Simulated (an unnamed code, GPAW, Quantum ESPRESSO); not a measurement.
# Angle-resolved view of monolayer H-TaSe2, part 5 of 6

Wanted: the bands by layer, the work function or ionisation potential, and valence spectra of monolayer H-TaSe2. The plain 1×1 cell leaves out the charge-density wave that the real sheet forms.

From the literature, measured:
- Band energy, first non-dispersive CDW state, below Fermi level: 0.3 eV (ARPES; MBE monolayer on bilayer graphene; Weak non-dispersive feature seen near graphene K point, overlapping graphene pi bands; charge-density-wave phase on a substrate.). “Controlling structure and interfacial interaction of monolayer TaSe2 on bilayer graphene”, 2024, arxiv:2407.19207.
- Band energy, lower non-dispersive band, below Fermi level: 0.9 eV (ARPES; MBE-grown monolayer on bilayer graphene; 10 K; Weak non-dispersive state, seen in the graphene K-point spectrum and overlapping graphene pi bands; charge density wave phase). “Controlling structure and interfacial interaction of monolayer TaSe2 on bilayer graphene”, 2024, pmc:11018566.

unnamed code, Quantum ESPRESSO 7.5 and GPAW 26.7.0; DFT, PBEsol, plane-wave PAW, default files, scalar-relativistic (the session's first sound run).

So far, work function, upper face (eV): step 2 (layer-resolved bands, DOS and potential, PBEsol) 5.42; step 3 (with spin–orbit coupling, PBEsol spin-orbit) 5.34; step 5 (Quantum ESPRESSO: planar potential) 5.42.

### Step 7. Quantum ESPRESSO: bands

Level of this step: DFT, PBEsol, plane waves, ultrasoft GBRV pseudopotentials, scalar-relativistic (Quantum ESPRESSO).

The bands are solved at chosen points on the fixed potential, and their plane-wave coefficients give each state's share by layer.

Input file bands.in:

```
&control
  calculation = 'bands'
  prefix = 'pes'
  outdir = './tmp'
  pseudo_dir = './pp'
  verbosity = 'high'
/
&system
  ibrav = 0
  nat = 3
  ntyp = 2
  ecutwfc = 40.0
  ecutrho = 200.0
  occupations = 'smearing'
  nbnd = 21
  smearing = 'fd'
  degauss = 0.00147
  nspin = 2
  starting_magnetization(2) = -0.046
/
&electrons
  conv_thr = 3e-09
  mixing_beta = 0.3
  electron_maxstep = 120
  mixing_mode = 'local-TF'
  diago_full_acc = .true.
/
ATOMIC_SPECIES
Se 78.9710 se_pbesol_v1.uspp.F.UPF
Ta 180.9479 ta_pbesol_v1.uspp.F.UPF
CELL_PARAMETERS angstrom
 3.389046931 -0.010261291 0.000000000
 1.704682095 2.929130135 0.000000000
 0.000000000 -0.000000000 18.328388340
ATOMIC_POSITIONS crystal
Se 0.833727249 0.833727249 0.591441326
Ta 0.500545501 0.500545501 0.500000000
Se 0.833727249 0.833727249 0.408558674
K_POINTS crystal
46
 0.50000000 0.00000000 0.00000000 1
 0.45833333 0.00000000 0.00000000 1
 0.41666667 0.00000000 0.00000000 1
 0.37500000 0.00000000 0.00000000 1
 0.33333333 0.00000000 0.00000000 1
 0.29166667 0.00000000 0.00000000 1
 ! [... 38 more points ...]
 0.04545455 -0.04545455 0.00000000 1
 0.02272727 -0.02272727 0.00000000 1
```

Run with:

```
$ OMP_NUM_THREADS=1 mpirun -n 4 pw.x -nk 4 -in bands.in > bands.out
```

The program printed:

```text
[banner, memory and clock lines left out]
Program PWSCF v.7.5 starts

          URL

     Atomic positions and unit cell read from directory:
     ./tmp/pes.save/

     Message from routine setup:
     using ibrav=0 with symmetry is DISCOURAGED, use correct ibrav instead

     G-vector sticks info

     bravais-lattice index     =            0
     lattice parameter (alat)  =       6.4044  a.u.
     unit-cell volume          =    1229.9904 (a.u.)^3
     number of atoms/cell      =            3
     number of atomic types    =            2
     number of electrons       =        25.00
     number of Kohn-Sham states=           21
     kinetic-energy cutoff     =      40.0000  Ry
     charge density cutoff     =     200.0000  Ry
     Exchange-correlation= SLA  PW   PSX  PSC
                           (   1   4  10   8   0   0   0)

     celldm(1)=   6.404400  celldm(2)=   0.000000  celldm(3)=   0.000000
     celldm(4)=   0.000000  celldm(5)=   0.000000  celldm(6)=   0.000000

     crystal axes: (cart. coord. in units of alat)
               a(1) = (   0.999995  -0.003028   0.000000 )
               a(2) = (   0.502995   0.864289   0.000000 )
               a(3) = (   0.000000  -0.000000   5.408100 )

     reciprocal axes: (cart. coord. in units 2 pi/alat)
               b(1) = (  0.998246 -0.580955 -0.000000 )
               b(2) = (  0.003497  1.154985  0.000000 )
               b(3) = ( -0.000000  0.000000  0.184908 )

     PseudoPot. # 1 for Se read from file:
     ./pp/se_pbesol_v1.uspp.F.UPF
     Pseudo is Ultrasoft + core correction, Zval =  6.0
     Generated by new atomic code, or converted to UPF format
     Using radial grid of  877 points,  6 beta functions with:
                l(1) =   0
                l(2) =   0
                l(3) =   1
                l(4) =   1
                l(5) =   2
                l(6) =   2
     Q(r) pseudized with  8 coefficients,  rinner =    1.300   1.300   1.300
                                                       1.300   1.300

     PseudoPot. # 2 for Ta read from file:
     ./pp/ta_pbesol_v1.uspp.F.UPF
     Pseudo is Ultrasoft + core correction, Zval = 13.0
     Generated by new atomic code, or converted to UPF format
     Using radial grid of  921 points,  7 beta functions with:
                l(1) =   0
                l(2) =   0
                l(3) =   1
                l(4) =   1
                l(5) =   2
                l(6) =   2
                l(7) =   3
     Q(r) pseudized with  6 coefficients,  rinner =    1.300   1.300   1.300
                                                       1.300   1.300   1.300
                                                       1.300

     atomic species   valence    mass     pseudopotential
     Se                6.00    78.97100     Se( 1.00)
     Ta               13.00   180.94790     Ta( 1.00)

     Starting magnetic structure
     atomic species   magnetization
     Se              0.000
     Ta             -0.046

      2 Sym. Ops. (no inversion) found

                                    s                        frac. trans.

      isym =  1     identity

 cryst.   s( 1) = (     1          0          0      )
                  (     0          1          0      )
                  (     0          0          1      )

 cart.    s( 1) = (  1.0000000  0.0000000  0.0000000 )
                  (  0.0000000  1.0000000  0.0000000 )
                  (  0.0000000  0.0000000  1.0000000 )

      isym =  2     inv. 180 deg rotation - cart. axis [0,0,1]

 cryst.   s( 2) = (     1          0          0      )
                  (     0          1          0      )
                  (     0          0         -1      )

 cart.    s( 2) = (  1.0000000  0.0000000  0.0000000 )
                  (  0.0000000  1.0000000  0.0000000 )
                  (  0.0000000  0.0000000 -1.0000000 )

   Cartesian axes

     site n.     atom                  positions (alat units)
         1        Se     tau(   1) = (   1.2530842   0.7180571   3.1985738  )
         2        Ta     tau(   2) = (   0.7523152   0.4311005   2.7040499  )
         3        Se     tau(   3) = (   1.2530842   0.7180571   2.2095261  )

   Crystallographic axes

     site n.     atom                  positions (cryst. coord.)
         1        Se     tau(   1) = (  0.8337272  0.8337272  0.5914413  )
         2        Ta     tau(   2) = (  0.5005455  0.5005455  0.5000000  )
         3        Se     tau(   3) = (  0.8337272  0.8337272  0.4085587  )

     number of k points=    46  Fermi-Dirac smearing, width (Ry)=  0.0015
                       cart. coord. in units 2pi/alat
        k(    1) = (   0.4991228  -0.2904773   0.0000000), wk =   0.0217391
        k(    2) = (   0.4575292  -0.2662708   0.0000000), wk =   0.0217391
        k(    3) = (   0.4159357  -0.2420644   0.0000000), wk =   0.0217391
        k(    4) = (   0.3743421  -0.2178579   0.0000000), wk =   0.0217391
        k(    5) = (   0.3327485  -0.1936515   0.0000000), wk =   0.0217391
        k(    6) = (   0.2911550  -0.1694451   0.0000000), wk =   0.0217391
        k(    7) = (   0.2495614  -0.1452386   0.0000000), wk =   0.0217391
        k(    8) = (   0.2079678  -0.1210322   0.0000000), wk =   0.0217391
        k(    9) = (   0.1663743  -0.0968258   0.0000000), wk =   0.0217391
        k(   10) = (   0.1247807  -0.0726193   0.0000000), wk =   0.0217391
        k(   11) = (   0.0831871  -0.0484129   0.0000000), wk =   0.0217391
        k(   12) = (   0.0415936  -0.0242064   0.0000000), wk =   0.0217391
        k(   13) = (   0.0000000   0.0000000   0.0000000), wk =   0.0217391
        k(   14) = (   0.0417393   0.0239179   0.0000000), wk =   0.0217391
        k(   15) = (   0.0834785   0.0478359   0.0000000), wk =   0.0217391
        k(   16) = (   0.1252178   0.0717538   0.0000000), wk =   0.0217391
[...]
cryst. coord.
[...]
k(   39) = (   0.1818182  -0.1818182   0.0000000), wk =   0.0217391
        k(   40) = (   0.1590909  -0.1590909   0.0000000), wk =   0.0217391
        k(   41) = (   0.1363636  -0.1363636   0.0000000), wk =   0.0217391
        k(   42) = (   0.1136364  -0.1136364   0.0000000), wk =   0.0217391
        k(   43) = (   0.0909091  -0.0909091   0.0000000), wk =   0.0217391
        k(   44) = (   0.0681818  -0.0681818   0.0000000), wk =   0.0217391
        k(   45) = (   0.0454545  -0.0454546   0.0000000), wk =   0.0217391
        k(   46) = (   0.0227273  -0.0227273   0.0000000), wk =   0.0217391

     Dense  grid:    58649 G-vectors     FFT dimensions: (  30,  30, 160)

     Smooth grid:    42013 G-vectors     FFT dimensions: (  25,  25, 144)

[...]
Computing kpt #:     9  of    23 on this pool

     Computing kpt #:    10  of    23 on this pool

     Computing kpt #:    11  of    23 on this pool

     Computing kpt #:    12  of    23 on this pool

     Computing kpt #:    13  of    23 on this pool

     Computing kpt #:    14  of    23 on this pool

     Computing kpt #:    15  of    23 on this pool

     Computing kpt #:    16  of    23 on this pool

     Computing kpt #:    17  of    23 on this pool

     Computing kpt #:    18  of    23 on this pool

     Computing kpt #:    19  of    23 on this pool

     Computing kpt #:    20  of    23 on this pool

     Computing kpt #:    21  of    23 on this pool

     Computing kpt #:    22  of    23 on this pool

     Computing kpt #:    23  of    23 on this pool

     ethr =  1.20E-11,  avg # of iterations = 65.1

     End of band structure calculation

 ------ SPIN UP ------------

          k = 0.4991-0.2905 0.0000 (  5238 PWs)   bands (ev):

   -68.0424 -34.6976 -34.5065 -34.5057 -12.5667 -12.3209  -5.8736  -4.6190
    -3.7784  -2.5809  -1.7226  -0.8599  -0.5074   3.3184   3.6036   4.0942
     4.6954   5.0251   7.1718   7.2501   8.5119

          k = 0.4575-0.2663 0.0000 (  5238 PWs)   bands (ev):

   -68.0426 -34.6934 -34.5074 -34.5046 -12.6064 -12.3367  -5.8143  -4.5701
    -3.7933  -2.5597  -1.7160  -0.8715  -0.5381   3.2859   3.5063   4.0751
     4.8741   5.0117   7.1035   7.2220   8.3631

          k = 0.4159-0.2421 0.0000 (  5237 PWs)   bands (ev):

   -68.0431 -34.6811 -34.5099 -34.5018 -12.7195 -12.3823  -5.6436  -4.4269
    -3.8447  -2.4968  -1.6952  -0.9077  -0.6030   3.2012   3.3094   4.0129
     4.9704   5.2849   6.9445   7.1442   8.0179

          k = 0.3743-0.2179 0.0000 (  5243 PWs)   bands (ev):

   -68.0440 -34.6616 -34.5141 -34.4970 -12.8905 -12.4524  -5.3816  -4.1994
    -3.9444  -2.3935  -1.6567  -0.9715  -0.6411   3.0947   3.0995   3.8985
     4.8974   5.7506   6.7618   6.9966   7.5952

          k = 0.3327-0.1937 0.0000 (  5257 PWs)   bands (ev):

   -68.0451 -34.6361 -34.5195 -34.4910 -13.0996 -12.5398  -5.0649  -4.0863
    -3.9035  -2.2524  -1.5955  -1.0654  -0.5997   2.8992   3.0042   3.7327
     4.7880   6.0384   6.6392   6.7396   7.3333

          k = 0.2912-0.1694 0.0000 (  5281 PWs)   bands (ev):

   -68.0464 -34.6064 -34.5258 -34.4840 -13.3268 -12.6366  -4.7993  -4.1761
    -3.5603  -2.0772  -1.5066  -1.1879  -0.4631   2.7287   2.9529   3.5329
     4.6382   5.9280   6.4162   6.5885   7.3304

          k = 0.2496-0.1452 0.0000 (  5285 PWs)   bands (ev):

   -68.0478 -34.5739 -34.5325 -34.4764 -13.5548 -12.7352  -4.8298  -3.9625
    -3.1957  -1.8739  -1.3872  -1.3319  -0.2533   2.6090   2.9540   3.3297
     4.4473   5.6576   6.0874   6.4226   7.4069

          k = 0.2080-0.1210 0.0000 (  5299 PWs)   bands (ev):

   -68.0492 -34.5414 -34.5393 -34.4688 -13.7692 -12.8289  -5.0407  -3.5507
    -2.8374  -1.6506  -1.4855  -1.2416  -0.0165   2.5676   3.0056   3.1587
     4.2209   5.3764   5.7847   6.1855   7.2512

          k = 0.1664-0.0968 0.0000 (  5295 PWs)   bands (ev):

[...]
3.9728   5.1180   5.5231   5.8939   6.8622

          k = 0.1248-0.0726 0.0000 (  5287 PWs)   bands (ev):

[...]
3.7254   4.8817   5.3105   5.5384   6.4661

          k = 0.0832-0.0484 0.0000 (  5285 PWs)   bands (ev):

[...]
3.5096   4.6367   5.1515   5.1859   6.1942

          k = 0.0416-0.0242 0.0000 (  5280 PWs)   bands (ev):

[...]
3.3785   4.3677   4.9704   5.0503   6.0433

          k = 0.0000 0.0000 0.0000 (  5277 PWs)   bands (ev):

[...]
3.4113   4.2240   4.9066   5.0148   5.9944

          k = 0.0417 0.0239 0.0000 (  5279 PWs)   bands (ev):

[...]
3.3845   4.3674   4.9703   5.0503   6.0433

          k = 0.0835 0.0478 0.0000 (  5285 PWs)   bands (ev):

[...]
3.5068   4.6364   5.1514   5.1856   6.1939

          k = 0.1252 0.0718 0.0000 (  5283 PWs)   bands (ev):

[...]
3.7229   4.8815   5.3105   5.5379   6.4653

          k = 0.1670 0.0957 0.0000 (  5295 PWs)   bands (ev):

[...]
k = 0.2087 0.1196 0.0000 (  5301 PWs)   bands (ev):

[...]
k = 0.2504 0.1435 0.0000 (  5285 PWs)   bands (ev):

[...]
k = 0.2922 0.1674 0.0000 (  5279 PWs)   bands (ev):

[...]
k = 0.3339 0.1913 0.0000 (  5257 PWs)   bands (ev):

[...]
k = 0.3757 0.2153 0.0000 (  5243 PWs)   bands (ev):

[...]
k = 0.4174 0.2392 0.0000 (  5236 PWs)   bands (ev):

[...]
k = 0.4591 0.2631 0.0000 (  5234 PWs)   bands (ev):

[...]
k = 0.5009 0.2870 0.0000 (  5238 PWs)   bands (ev):

[...]
k = 0.4748-0.8285 0.0000 (  5228 PWs)   bands (ev):

[...]
k = 0.4522-0.7891 0.0000 (  5218 PWs)   bands (ev):

[...]
k = 0.4296-0.7496 0.0000 (  5236 PWs)   bands (ev):

[...]
k = 0.4069-0.7102 0.0000 (  5220 PWs)   bands (ev):

[...]
------ SPIN DOWN ----------

[...]
k = 0.0000 0.0000 0.0000 (  5277 PWs)   bands (ev):

[...]
k = 0.0417 0.0239 0.0000 (  5279 PWs)   bands (ev):

[...]
k = 0.0835 0.0478 0.0000 (  5285 PWs)   bands (ev):

[...]
k = 0.1252 0.0718 0.0000 (  5283 PWs)   bands (ev):

[...]
k = 0.1670 0.0957 0.0000 (  5295 PWs)   bands (ev):

[...]
k = 0.2087 0.1196 0.0000 (  5301 PWs)   bands (ev):

[...]
k = 0.2504 0.1435 0.0000 (  5285 PWs)   bands (ev):

[...]
k = 0.2922 0.1674 0.0000 (  5279 PWs)   bands (ev):

[...]
k = 0.3339 0.1913 0.0000 (  5257 PWs)   bands (ev):

[...]
k = 0.3757 0.2153 0.0000 (  5243 PWs)   bands (ev):

[...]
k = 0.4174 0.2392 0.0000 (  5236 PWs)   bands (ev):

[...]
k = 0.4591 0.2631 0.0000 (  5234 PWs)   bands (ev):

[...]
k = 0.5009 0.2870 0.0000 (  5238 PWs)   bands (ev):

[...]
k = 0.1809-0.3156 0.0000 (  5255 PWs)   bands (ev):

[...]
4.8912   6.3016   6.6825   7.1960   7.4546

          k = 0.1583-0.2762 0.0000 (  5263 PWs)   bands (ev):

[...]
4.7253   5.9435   6.3275   6.8502   7.6626

          k = 0.1356-0.2367 0.0000 (  5277 PWs)   bands (ev):

[...]
4.5022   5.6177   6.0038   6.5205   7.5979

          k = 0.1130-0.1973 0.0000 (  5311 PWs)   bands (ev):

[...]
4.2401   5.3298   5.7178   6.1973   7.2286

          k = 0.0904-0.1578 0.0000 (  5291 PWs)   bands (ev):

   -68.0508 -34.5467 -34.5032 -34.4614 -13.9961 -12.9286  -5.3129  -2.9884
    -2.3953  -1.6935  -1.5826  -0.8735   0.2463   2.6532   2.9757   3.0896
     3.9654   5.0777   5.4756   5.8556   6.7784

          k = 0.0678-0.1184 0.0000 (  5287 PWs)   bands (ev):

   -68.0518 -34.5516 -34.4799 -34.4550 -14.1368 -12.9908  -5.4953  -2.5961
    -2.1769  -1.7926  -1.2541  -0.8530   0.3651   2.8411   3.0302   3.2038
     3.7072   4.8485   5.2814   5.4843   6.4121

          k = 0.0452-0.0789 0.0000 (  5301 PWs)   bands (ev):

   -68.0526 -34.5554 -34.4618 -34.4506 -14.2408 -13.0368  -5.6315  -2.2621
    -1.9898  -1.8782  -1.0138  -0.8387   0.4351   3.0721   3.1374   3.3088
     3.4951   4.6086   5.1375   5.1545   6.1721

          k = 0.0226-0.0395 0.0000 (  5283 PWs)   bands (ev):

   -68.0530 -34.5577 -34.4502 -34.4477 -14.3046 -13.0650  -5.7156  -2.0325
    -1.9345  -1.8598  -0.8757  -0.8279   0.4678   3.2519   3.2990   3.3557
     3.3789   4.3544   4.9633   5.0466   6.0381

     XML data file, pseudopotentials, collected wavefunctions

```

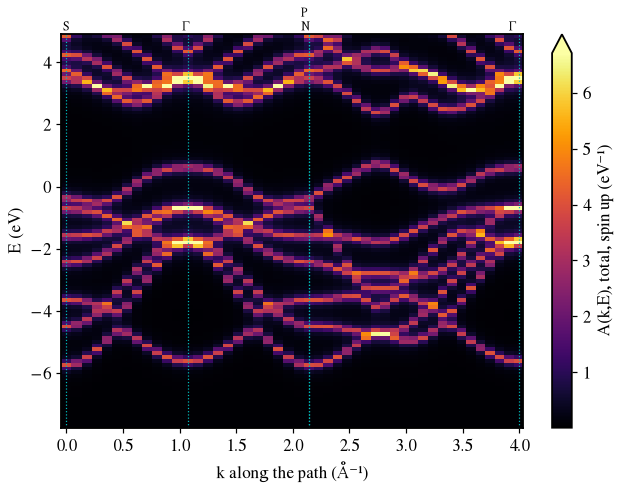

A(k,E), total, spin up over k along the path and E. Zero: Fermi level.

Peaks of A(k,E) at the labelled points: for each region the eleven nearest the zero at most, each over 6 % of that point's highest, and the highest may be left out; weight and spread sum the levels within three half widths or 0.3 eV, so near peaks share levels. Peaks of the spectral function, the first 40 of 110 rows:

```
point  weight on  E (eV)  A (1/eV)  weight near the peak  rms spread of levels (eV)
    S      total   -4.48     8.002                     2                          0
    S      total   -3.64     8.026                     2                          0
    S      total   -2.46     7.998                     2                          0
    S      total    -1.6     8.079                     2                          0
    S      total   -0.72     8.366                     2                          0
    S      total   -0.38      8.41                     2                          0
    S      total    3.46     8.575                     4                      0.143
    S      total    3.74     8.764                     4                      0.143
    S      total    4.22     8.429                     2                          0
    S      total    4.82     8.561                     2                          0
    S        top   -4.48     2.794                 0.702                          0
    S        top   -3.64     1.894                  0.47                          0
    S        top   -2.46      1.92                 0.479                          0
    S        top    -1.6     2.492                  0.62                          0
    S        top   -0.72     2.795                 0.689                          0
    S        top   -0.38     1.306                  0.29                          0
    S        top    3.46      0.31                 0.273                      0.113
    S        top    3.74     0.949                 0.273                      0.113
    S        top    4.22     1.822                 0.442                          0
    S        top    4.82     1.767                 0.411                          0
    S     middle   -4.48     0.503                 0.119                          0
    S     middle   -3.64       2.5                  0.63                          0
    S     middle   -2.46     1.121                 0.279                          0
    S     middle    -1.6     0.793                 0.192                          0
    S     middle   -0.72     0.826                 0.164                          0
    S     middle   -0.38     3.284                 0.815                          0
    S     middle    3.44     6.393                 2.497                      0.138
    S     middle    3.74     4.236                 2.497                      0.138
    S     middle    4.22      1.71                 0.372                          0
    S     middle    4.82     3.216                 0.767                          0
    Γ      total   -5.62     7.927                     2                          0
    Γ      total   -1.82     18.01                     6                      0.066
    Γ      total    -0.7     16.03                     4                      0.005
    Γ      total     0.6     8.012                     2                          0
    Γ      total    3.46     22.86                     8                      0.051
    Γ      total    3.52      22.8                     8                      0.051
    Γ      total    4.36     8.392                     2                          0
    Γ        top   -5.62     1.747                 0.441                          0
    Γ        top    -1.8     2.934                 1.209                      0.069
    Γ        top    -1.7     3.145                 1.209                      0.069
```

Levels are drawn here with a half width of 0.08 eV, so heights of A(k,E) don't compare between steps with other widths.

[end of part 5 of 6]

[Logs are printed without paths, hosts, clocks, repeated set-up lines and the standing remarks that a program may print on its own settings, such as how far it seeks lower states.]

[Hosts, paths, dates, database ids (printed as entryN), source tags and the programs' standing remarks are cut or masked in the printed files.]

[Maps of the electrostatic potential energy from the unnamed code leave out the sawtooth potential of an applied field or a dipole correction, so their vacuum need not be flat; work functions include it.]
